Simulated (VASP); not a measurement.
# P on the N site in a supercell of GaN, part 2 of 5

Aim: the formation energy and local structure of P on the N site in GaN. The start is a cell from a database of measured crystal structures.

VASP 6.6.1, plane waves and PAW; the level of theory is named at each step.

So far. Step 2 (Relaxing the host crystal): The run ended after 5 ionic steps, 0.044 eV below its first step, once forces and stress met EDIFFG = -0.02.

The database entry behind the starting cell differs from later determinations by our own check (about 0.3 % short, ideal inner coordinate), so it need not match the best structure at ambient conditions.

### Step 3. The supercell without the defect

Level of this step: PBEsol; plane waves and PAW (Ga, N) (VASP).

System of this step: GaN. The cell holds 72 atoms: 36 Ga and 36 N. Its edges and angles: a = 9.652 Å, b = 9.652 Å, c = 10.473 Å, α = 90.0°, β = 90.0°, γ = 120.0°. It derives from GaN.

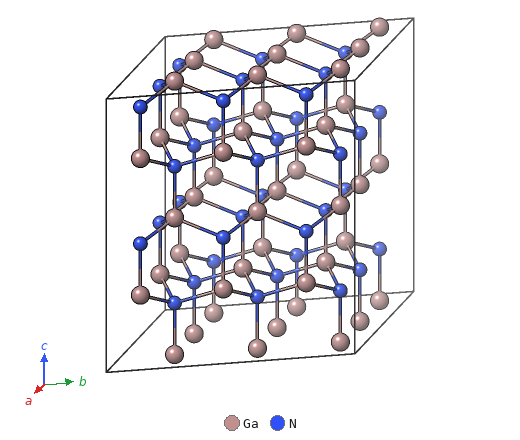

The cell of this step (gallium pink, nitrogen blue). Some periodic images of atoms are drawn too.

The same cell, mesh and cutoff without the defect give the energy to subtract and, in a gapped host, the band edges to count from, so that most errors cancel.

The input, INCAR:

```
SYSTEM = GaN
PREC = Normal
ENCUT = 400
EDIFF = 1E-05
NELM = 120
ISMEAR = 0
SIGMA = 0.05
LREAL = Auto
ALGO = Fast
GGA = PS
NBANDS = 200
LORBIT = 11
LWAVE = .FALSE.
LCHARG = .FALSE.
NCORE = 8
```

The input, POSCAR:

```
GaN
1.0
    9.6519319482      0.0000000000      0.0000000000
   -4.8259659741      8.3588182626      0.0000000000
    0.0000000000      0.0000000000     10.4725957030
Ga N
36 36
Direct
    0.2222222222      0.1111111111      0.2495870807
    0.2222222222      0.1111111111      0.7495870807
    0.2222222222      0.4444444444      0.2495870807
    0.2222222222      0.4444444444      0.7495870807
    0.2222222222      0.7777777778      0.2495870807
    0.2222222222      0.7777777778      0.7495870807
    0.5555555556      0.1111111111      0.2495870807
    0.5555555556      0.1111111111      0.7495870807
    0.5555555556      0.4444444444      0.2495870807
    0.5555555556      0.4444444444      0.7495870807
    0.5555555556      0.7777777778      0.2495870807
    0.5555555556      0.7777777778      0.7495870807
    0.8888888889      0.1111111111      0.2495870807
    0.8888888889      0.1111111111      0.7495870807
    0.8888888889      0.4444444444      0.2495870807
    0.8888888889      0.4444444444      0.7495870807
    0.8888888889      0.7777777778      0.2495870807
    0.8888888889      0.7777777778      0.7495870807
    0.1111111111      0.2222222222      0.4995870807
    0.1111111111      0.2222222222      0.9995870807
    0.1111111111      0.5555555556      0.4995870807
    0.1111111111      0.5555555556      0.9995870807
    0.1111111111      0.8888888889      0.4995870807
    0.1111111111      0.8888888889      0.9995870807
    0.4444444444      0.2222222222      0.4995870807
    0.4444444444      0.2222222222      0.9995870807
    0.4444444444      0.5555555556      0.4995870807
    0.4444444444      0.5555555556      0.9995870807
    0.4444444444      0.8888888889      0.4995870807
    0.4444444444      0.8888888889      0.9995870807
    0.7777777778      0.2222222222      0.4995870807
    0.7777777778      0.2222222222      0.9995870807
    0.7777777778      0.5555555556      0.4995870807
    0.7777777778      0.5555555556      0.9995870807
    0.7777777778      0.8888888889      0.4995870807
    0.7777777778      0.8888888889      0.9995870807
    0.2222222222      0.1111111111      0.4379129193
    0.2222222222      0.1111111111      0.9379129193
    0.2222222222      0.4444444444      0.4379129193
    0.2222222222      0.4444444444      0.9379129193
    0.2222222222      0.7777777778      0.4379129193
    0.2222222222      0.7777777778      0.9379129193
    0.5555555556      0.1111111111      0.4379129193
    0.5555555556      0.1111111111      0.9379129193
    0.5555555556      0.4444444444      0.4379129193
    0.5555555556      0.4444444444      0.9379129193
    0.5555555556      0.7777777778      0.4379129193
    0.5555555556      0.7777777778      0.9379129193
    0.8888888889      0.1111111111      0.4379129193
    0.8888888889      0.1111111111      0.9379129193
    0.8888888889      0.4444444444      0.4379129193
    0.8888888889      0.4444444444      0.9379129193
    0.8888888889      0.7777777778      0.4379129193
    0.8888888889      0.7777777778      0.9379129193
    0.1111111111      0.2222222222      0.1879129193
    0.1111111111      0.2222222222      0.6879129193
    0.1111111111      0.5555555556      0.1879129193
    0.1111111111      0.5555555556      0.6879129193
    0.1111111111      0.8888888889      0.1879129193
    0.1111111111      0.8888888889      0.6879129193
    0.4444444444      0.2222222222      0.1879129193
    0.4444444444      0.2222222222      0.6879129193
    0.4444444444      0.5555555556      0.1879129193
    0.4444444444      0.5555555556      0.6879129193
    0.4444444444      0.8888888889      0.1879129193
    0.4444444444      0.8888888889      0.6879129193
    0.7777777778      0.2222222222      0.1879129193
    0.7777777778      0.2222222222      0.6879129193
    0.7777777778      0.5555555556      0.1879129193
    0.7777777778      0.5555555556      0.6879129193
    0.7777777778      0.8888888889      0.1879129193
    0.7777777778      0.8888888889      0.6879129193
```

The input, KPOINTS:

```
Automatic mesh
0
Gamma
2 2 1
0 0 0
```

The projector-augmented-wave data sets are Ga and N (PBE family, release 64).

On the command line:

```
$ mpirun -np 8 vasp_std
```

Output:

```text
[banner, memory and clock lines left out]
running    8 mpi-ranks, on    1 nodes
 distrk:  each k-point on    8 cores,    1 groups
 distr:  one band on    8 cores,    1 groups

 POSCAR found type information on POSCAR GaN
 POSCAR found :  2 types and      72 ions
 [... a notice as in an earlier step ...]

 [... a notice as in an earlier step ...]

 LDA part: xc-table for (Slater+PW92), standard interpolation
 POSCAR, INCAR and KPOINTS ok, starting setup
 FFT: planning ... GRIDC
 FFT: planning ... GRID_SOFT
 FFT: planning ... GRID
 WAVECAR not read
 entering main loop
       N       E                     dE             d eps       ncg     rms          rms(c)
DAV:   1     0.117317949604E+04    0.11732E+04   -0.11305E+05   800   0.105E+03
DAV:   2    -0.402495258230E+03   -0.15757E+04   -0.14986E+04   968   0.238E+02
DAV:   3    -0.533307050677E+03   -0.13081E+03   -0.12910E+03   992   0.709E+01
DAV:   4    -0.536466874356E+03   -0.31598E+01   -0.31416E+01  1048   0.110E+01
DAV:   5    -0.536544009025E+03   -0.77135E-01   -0.76986E-01  1032   0.158E+00    0.524E+01
RMM:   6    -0.470239199266E+03    0.66305E+02   -0.23374E+02   844   0.239E+01    0.217E+01
RMM:   7    -0.471541607814E+03   -0.13024E+01   -0.40085E+01   971   0.101E+01    0.126E+01
RMM:   8    -0.470480647292E+03    0.10610E+01   -0.37712E+00   918   0.383E+00    0.210E+00
RMM:   9    -0.470435167062E+03    0.45480E-01   -0.87943E-01  1041   0.139E+00    0.856E-01
RMM:  10    -0.470447072562E+03   -0.11905E-01   -0.23126E-01  1040   0.758E-01    0.488E-01
RMM:  11    -0.470450827774E+03   -0.37552E-02   -0.47868E-02   993   0.427E-01    0.291E-01
RMM:  12    -0.470448438605E+03    0.23892E-02   -0.17712E-02  1027   0.214E-01    0.614E-02
RMM:  13    -0.470448846206E+03   -0.40760E-03   -0.40000E-03  1088   0.972E-02    0.619E-02
RMM:  14    -0.470448759417E+03    0.86789E-04   -0.68364E-04  1017   0.470E-02    0.145E-02
RMM:  15    -0.470448772389E+03   -0.12972E-04   -0.12422E-04   981   0.191E-02    0.174E-02
RMM:  16    -0.470448776338E+03   -0.39494E-05   -0.20245E-05   789   0.697E-03
   1 F= -.47044878E+03 E0= -.47044878E+03  d E =-.262126E-13
```

Run time: 53 s. Hardware: 8 MPI ranks of Intel Xeon Platinum 8488C (Sapphire Rapids), shared host; peak memory 1.3 GiB; 6.9 min of CPU time.

From OUTCAR (step 3):

```text
  LATTYP: Found a hexagonal cell.
 ALAT       =     9.6519319482
 C/A-ratio  =     1.0850258538

 Found      2 irreducible k-points:

   k-points           NKPTS =      2   k-points in BZ     NKDIM =      2   number of bands    NBANDS=    200

   dimension x,y,z NGX =    48 NGY =   48 NGZ =   54
   dimension x,y,z NGXF=    96 NGYF=   96 NGZF=  108

   ENCUT  =  400.0 eV  29.40 Ry    5.42 a.u.  15.74 15.74 17.08*2*pi/ulx,y,z

   NELECT =     288.0000    total number of electrons

 E-fermi :   2.8904

 k-point     1 :       0.0000    0.0000    0.0000
  band No.  band energies     occupation
    ...
    140       2.1158      2.00000
    141       2.1159      2.00000
    142       2.6045      2.00000
    143       2.6302      2.00000
    144       2.6308      2.00000
    145       4.3766      0.00000
    146       6.7192      0.00000
    147       6.7214      0.00000
    148       6.7214      0.00000
    149       7.3495      0.00000
    ...

 k-point     2 :       0.5000    0.0000    0.0000
  band No.  band energies     occupation
    ...
    140       1.7602      2.00000
    141       2.3238      2.00000
    142       2.3238      2.00000
    143       2.3954      2.00000
    144       2.3954      2.00000
    145       5.9287      0.00000
    146       5.9287      0.00000
    147       6.8995      0.00000
    148       6.8995      0.00000
    149       7.4071      0.00000
    ...

  Total      -15.3899592    -15.3899592    -15.6166272      0.0000000      0.0000000      0.0000000
  in kB      -29.1833121    -29.1833121    -29.6131328      0.0000000      0.0000000      0.0000000
  external PRESSURE =     -29.3265856 kB  Pullay stress =       0.0000000 kB

  energy-cutoff  :      400.00
  volume of cell :      844.92
      direct lattice vectors                 reciprocal lattice vectors
     9.651931948  0.000000000  0.000000000     0.103606201  0.059817068  0.000000000
    -4.825965974  8.358818263  0.000000000     0.000000000  0.119634136  0.000000000
     0.000000000  0.000000000 10.472595703     0.000000000  0.000000000  0.095487311

 POSITION                                       TOTAL-FORCE (eV/Angst)
 -----------------------------------------------------------------------------------
      1.60866      0.92876      2.61382        -0.000000     -0.000000     -0.014732
      1.60866      0.92876      7.85012         0.000000      0.000000     -0.014732
      0.00000      3.71503      2.61382         0.000000     -0.000000     -0.014732
      0.00000      3.71503      7.85012        -0.000000      0.000000     -0.014732
     -1.60866      6.50130      2.61382         0.000000     -0.000000     -0.014732
     -1.60866      6.50130      7.85012        -0.000000      0.000000     -0.014732
      4.82597      0.92876      2.61382         0.000000     -0.000000     -0.014732
      4.82597      0.92876      7.85012        -0.000000      0.000000     -0.014732
      3.21731      3.71503      2.61382         0.000000     -0.000000     -0.014732
      3.21731      3.71503      7.85012        -0.000000      0.000000     -0.014732
      1.60866      6.50130      2.61382         0.000000     -0.000000     -0.014732
      1.60866      6.50130      7.85012         0.000000      0.000000     -0.014732
      8.04328      0.92876      2.61382        -0.000000     -0.000000     -0.014732
      8.04328      0.92876      7.85012         0.000000      0.000000     -0.014732
      6.43462      3.71503      2.61382         0.000000     -0.000000     -0.014732
      6.43462      3.71503      7.85012        -0.000000      0.000000     -0.014732
      4.82597      6.50130      2.61382         0.000000     -0.000000     -0.014732
      4.82597      6.50130      7.85012        -0.000000      0.000000     -0.014732
      0.00000      1.85752      5.23197         0.000000     -0.000000     -0.014732
      0.00000      1.85752     10.46827         0.000000      0.000000     -0.014732
     -1.60866      4.64379      5.23197        -0.000000     -0.000000     -0.014732
     -1.60866      4.64379     10.46827        -0.000000     -0.000000     -0.014732
     -3.21731      7.43006      5.23197         0.000000     -0.000000     -0.014732
     -3.21731      7.43006     10.46827        -0.000000      0.000000     -0.014732
      3.21731      1.85752      5.23197         0.000000     -0.000000     -0.014732
      3.21731      1.85752     10.46827         0.000000      0.000000     -0.014732
      1.60866      4.64379      5.23197         0.000000     -0.000000     -0.014732
      1.60866      4.64379     10.46827        -0.000000      0.000000     -0.014732
     -0.00000      7.43006      5.23197         0.000000     -0.000000     -0.014732
     -0.00000      7.43006     10.46827        -0.000000     -0.000000     -0.014732
      6.43462      1.85752      5.23197        -0.000000     -0.000000     -0.014732
      6.43462      1.85752     10.46827         0.000000      0.000000     -0.014732
      4.82597      4.64379      5.23197        -0.000000     -0.000000     -0.014732
      4.82597      4.64379     10.46827        -0.000000      0.000000     -0.014732
      3.21731      7.43006      5.23197         0.000000     -0.000000     -0.014732
      3.21731      7.43006     10.46827        -0.000000      0.000000     -0.014732
      1.60866      0.92876      4.58608         0.000000     -0.000000      0.014732
      1.60866      0.92876      9.82238         0.000000      0.000000      0.014732
[...]
-----------------------------------------------------------------------------------
    total drift:                                0.000407      0.000705     -0.348848

  FREE ENERGIE OF THE ION-ELECTRON SYSTEM (eV)
  ---------------------------------------------------
  free  energy   TOTEN  =      -470.4487763383 eV

  energy  without entropy=     -470.4487763383  energy(sigma->0) =     -470.44877634

 total charge
# of ion       s       p       d       tot
------------------------------------------
    1        1.016   1.407   0.374   2.798
    2        1.016   1.407   0.374   2.798
    3        1.016   1.407   0.374   2.798
    4        1.016   1.407   0.374   2.798
    5        1.016   1.407   0.374   2.798
    6        1.016   1.407   0.374   2.798
    7        1.016   1.407   0.374   2.798
    8        1.016   1.407   0.374   2.798
    9        1.016   1.407   0.374   2.798
   10        1.016   1.407   0.374   2.798
   11        1.016   1.407   0.374   2.798
   12        1.016   1.407   0.374   2.798
   13        1.016   1.407   0.374   2.798
   14        1.016   1.407   0.374   2.798
   15        1.016   1.407   0.374   2.798
   16        1.016   1.407   0.374   2.798
   17        1.016   1.407   0.374   2.798
   18        1.016   1.407   0.374   2.798
   19        1.016   1.407   0.374   2.798
   20        1.016   1.407   0.374   2.798
   21        1.016   1.407   0.374   2.798
   22        1.016   1.407   0.374   2.798
   23        1.016   1.407   0.374   2.798
   24        1.016   1.407   0.374   2.798
   25        1.016   1.407   0.374   2.798
   26        1.016   1.407   0.374   2.798
   27        1.016   1.407   0.374   2.798
   28        1.016   1.407   0.374   2.798
   29        1.016   1.407   0.374   2.798
   30        1.016   1.407   0.374   2.798
   31        1.016   1.407   0.374   2.798
   32        1.016   1.407   0.374   2.798
   33        1.016   1.407   0.374   2.798
   34        1.016   1.407   0.374   2.798
   35        1.016   1.407   0.374   2.798
   36        1.016   1.407   0.374   2.798
   37        1.234   2.436   0.000   3.669
[...]
--------------------------------------------------
tot         81.006 138.332  13.474 232.812

[... 2 parts as in an earlier step ...]

[... 3 further parts left out ...]
```

This step gave:

- electronic cycles: 16
- electrons: 288
- free energy (TOTEN): -470.4488 eV
- Fermi energy: 2.890 eV
- gap on the k-mesh: 1.746 eV

No direct gap is given, since this cell folds other wave vectors onto the zone centre.

At this cutoff and mesh the cell shows a pressure of -2.9 GPa, where the relaxation had removed it: an error of the smaller basis, which host and defect cells share.

The perfect cell has a gap of 1.75 eV on this mesh, with its valence-band top at 2.631 eV, and only the neutral defect is run.

(Continued in part 3 of 5.)

[Lines on the potential files, build, host, timing and source positions are cut from VASP's logs without a mark.]

[Logs are printed without paths, hosts, clocks, repeated set-up lines and the standing remarks that a program may print on its own settings, such as how far it seeks lower states.]

[Hosts, paths, dates, database ids (printed as entryN), source tags and the programs' standing remarks are cut or masked in the printed files.]

[Runs that stopped without an error message from VASP are left out.]

[In band tables of VASP the shares of atoms and orbitals are scaled to a sum of 1 inside the atoms' spheres.]
